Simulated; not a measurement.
# Bands by layer and vacuum level of monolayer MgCl2, part 4 of 4

How far below the vacuum do the levels of monolayer MgCl2 lie, and where along the normal do they sit?

DFT, PBEsol, plane-wave PAW, default files, scalar-relativistic.

So far, gap on the k-mesh (eV): step 2 (relaxation) 5.27; step 3 (layer-resolved bands, DOS and potential) 5.27; step 4 (field of 0.05 V/Å) 5.25; step 5 (field of 0.1 V/Å) 5.23; step 6 (field of 0.2 V/Å) 5.18.

### Step 7. Field of 0.3 V/Å (continued)

The electronic bands at the labelled points (eV, zero at the valence-band maximum; v1 is the highest filled band, c1 the lowest empty one):

| point | v4 | v3 | v2 | v1 |
| --- | --- | --- | --- | --- |
| M | -1.44 | -1.16 | -0.90 | -0.53 |
| Γ | -1.32 | -0.74 | -0.31 | -0.09 |
| X | -1.39 | -1.01 | -0.53 | 0.00 |
| M | -1.44 | -1.16 | -0.90 | -0.53 |

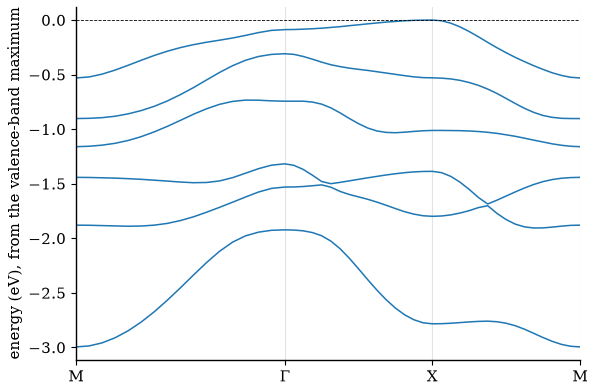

Electronic bands along the path.

Side by side:

| quantity | this run | base run | difference |
| --- | --- | --- | --- |
| gap on the k-mesh (eV) | 5.1208 | 5.2749 | -0.154 |

One result that differs is the gap on the k-mesh, 5.12 eV against 5.27 eV.

### Step 8. Field of 0.4 V/Å

A field of 0.4 V/Å is put across the sheet, as a gate would, with the atoms held; the dipole correction keeps the images out.

Input file input.yaml:

```yaml
crystal:
  lattice:
    - [3.933483, 0.0, 0.0]
    - [0.0, 3.933483, 0.0]
    - [0.0, 0.0, 17.6619429046]
  atoms:
    - { symbol: Cl, position: [0.0, 0.5, 0.5738909483] }
    - { symbol: Mg, position: [0.5, 0.5, 0.5] }
    - { symbol: Cl, position: [0.5, 0.0, 0.4261090517] }
kpoints:
  mp_grid: { grid: [8, 8, 1] }
  band_path:
    path: [[0.5, 0.5, 0.0], [0.0, 0.0, 0.0], [0.5, 0.0, 0.0], [0.5, 0.5, 0.0]]
    npoints: 16
scf:
  occupations: { method: fermi_dirac, width: 0.02 }
  n_extra_bands: 8
hamiltonian:
  xc: pbesol
  pseudopotentials: { kind: paw }
output:
  forces: true
  write_potential: true
  volumetric_format: []
  fatbands: true
efield:
  axis: 3
  dipole_correction: true
  amplitude: 0.4
```

The run is started by

```sh
dft run input.yaml --threads 4 --pin off --max-ram 11264MiB --backend cpu --events-out ev --progress --plain --runs-dir out
```

Numbers of over 12 decimals in the logs are rounded to 6 here.

The program printed:

```text
[...]
Crystal: 3 atoms, lattice volume = 273.271 Å³
Basis set: ecut = 420 eV, 5379 PW (Γ), exchange–correlation on 54×54×240 points (8 copies of the dense FFT grid, shifted against one another)
Bands: 20, of which v1, the nominal top of the filled ones, is band 12 counted from 1 (11 counted from 0)
Symmetry: 4 space group operations
k-points: 25 of 64
[...]
SCF iter   1: F=—  HF=-4039.324833 eV  |F-HF|=—  |Δ(HF+E_count)|=         —  Δρ=1.67e-2  dr2=1.43e0  ethr=3.10e-3  p=0.182 e·Å  D=1.20e-1 V/Å  ΔV_dip=-2.13 eV  dr2_dipole=6.34e-3  V_vac-E_F(+/−)=8.17/4.14 eV  ⟨swp⟩=8.1  Hψ=3169  notcnv=0  defer=1
[...]
SCF iter   8: F=-4038.898864 eV  HF=-4038.898864 eV  |F-HF|=8.20e-9  |Δ(HF+E_count)|=   1.67e-7  Δρ=1.80e-6  dr2=8.42e-9  ethr=4.17e-10  p=0.112 e·Å  D=7.39e-2 V/Å  ΔV_dip=-1.30 eV  dr2_dipole=1.38e-11  V_vac-E_F(+/−)=7.64/2.82 eV  ⟨swp⟩=18.6  Hψ=4204  notcnv=0
SCF 1 converged in 8 iterations: F = -4038.898864 eV  dr2 = 8.42e-9
[...]
SCF converged after 8 iterations
Free energy (F): -4038.898864 eV
[...]
Internal energy: -4038.898864 eV  (E = F + TS)
E sigma→0 (E₀):  -4038.898864 eV
Fermi energy:    -2.864801 eV
Dipole field:    D = 0.073880 V/Å  (p = 0.111572 e·Å, saw-weighted, corrected)
Work function:   not extracted (applied field tilts the vacuum); planar V_es + V_field profile in the machine report
[...]
--- Forces (eV/Å), atoms counted from 1 ---
  atom   1  Cl     0.00000000     0.00000000    -0.10144379
  atom   2  Mg     0.00000000     0.00000000     0.24570173
  atom   3  Cl     0.00000000     0.00000000    -0.14427112
  max |Σ_I F_I| component: 1.32e-5 eV/Å
--- Band table (eV; the first three rows and the last of 25) ---
  k-point 0: bands = [... 8 lower, -6.7268, -6.1755, -5.7846, -5.4911, -0.3461, 0.8535, 1.0607, 2.4434, ... 4 higher]
  k-point 1: bands = [... 8 lower, -6.7022, -6.1496, -5.7761, -5.6136, -0.0317, 1.0077, 1.2690, 2.5612, ... 4 higher]
  k-point 2: bands = [... 8 lower, -6.6407, -6.1932, -5.8118, -5.7565, 0.6601, 1.3601, 1.8829, 2.8674, ... 4 higher]
  k-point 24: bands = [... 8 lower, -6.8968, -6.6454, -6.3022, -5.9592, 1.3523, 1.5906, 2.8612, 4.0291, ... 4 higher]
```

It took 8.2 s on 4 threads of Arm Neoverse V2, shared host; peak memory 0.51 GiB; 32 s of CPU time.

Numbers from this step:

* free energy: -4038.8989 eV
* Fermi energy: -2.865 eV
* gap on the k-mesh: 5.054 eV
* gap on the path: 5.054 eV
* least direct gap on the path: 5.145 eV
* dipole of the cell along the normal: 0.112 e*A

Electronic bands along the path, in eV, zero at the valence-band maximum; v1 is the highest filled band, c1 the lowest empty one:

| point | v4 | v3 | v2 | v1 |
| --- | --- | --- | --- | --- |
| M | -1.50 | -1.25 | -0.90 | -0.56 |
| Γ | -1.33 | -0.78 | -0.38 | -0.09 |
| X | -1.47 | -1.08 | -0.56 | 0.00 |
| M | -1.50 | -1.25 | -0.90 | -0.56 |

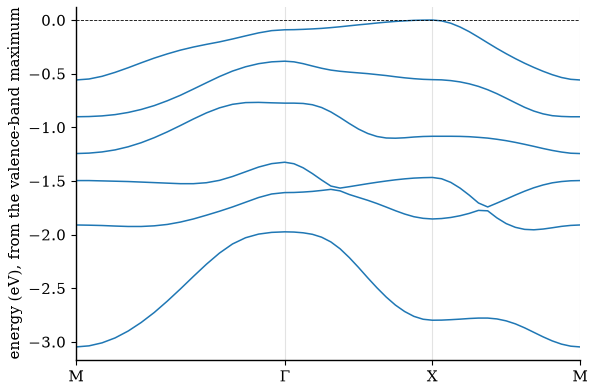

Electronic bands along the path.

Side by side:

| quantity | this run | base run | difference |
| --- | --- | --- | --- |
| gap on the k-mesh (eV) | 5.0542 | 5.2749 | -0.221 |

One result that differs is the gap on the k-mesh, 5.05 eV against 5.27 eV.

### Step 9. Outcome

```
ionisation potential          : 8.05 eV
electron affinity (Kohn–Sham) : 2.77 eV
```

**Reading.** The valence top of monolayer MgCl2 lies 8.05 eV below the vacuum and the lowest empty level 2.77 eV. The gap on the path is indirect, from X to Γ. At 21.2 eV the valence spectrum has its highest listed peaks within 10.8 eV at 0.1 eV (Cl 3p), 0.7 eV (Cl 3p), 1.4 eV (Cl 3p) and 2.6 eV (Cl 3p). At 1486.7 eV the valence spectrum has its highest listed peaks within 13 eV at 0.1 eV (Cl 3p), 0.7 eV (Cl 3p), 1.4 eV (Cl 3p) and 12.6 eV (Cl 3s). The shell named is the one with most of the intensity, cross sections included, not always the one with most states there. In the main run, from 1486.7 eV towards hard X-rays the Cl 3s share grows by 27 points, as its cross section falls more slowly with photon energy than those of the shells it gains on. With a field of 0.4 V/Å along the normal, the gap moves from 5.27 to 5.05 eV. The structure comes from a computed Materials Project entry, not from a measurement. The in-plane lattice is the parent's, not this functional's own, and band edges are sensitive to such strain. The affinity uses the Kohn–Sham gap, which is too small, so the true affinity is lower and the true ionisation potential usually higher.

[Logs are printed without paths, hosts, clocks, repeated set-up lines and the standing remarks that a program may print on its own settings, such as how far it seeks lower states.]

[Hosts, paths, dates, database ids (printed as entryN), source tags and the programs' standing remarks are cut or masked in the printed files.]

[Maps of the electrostatic potential energy from the program leave out the sawtooth potential of an applied field or a dipole correction, so their vacuum need not be flat; work functions include it.]
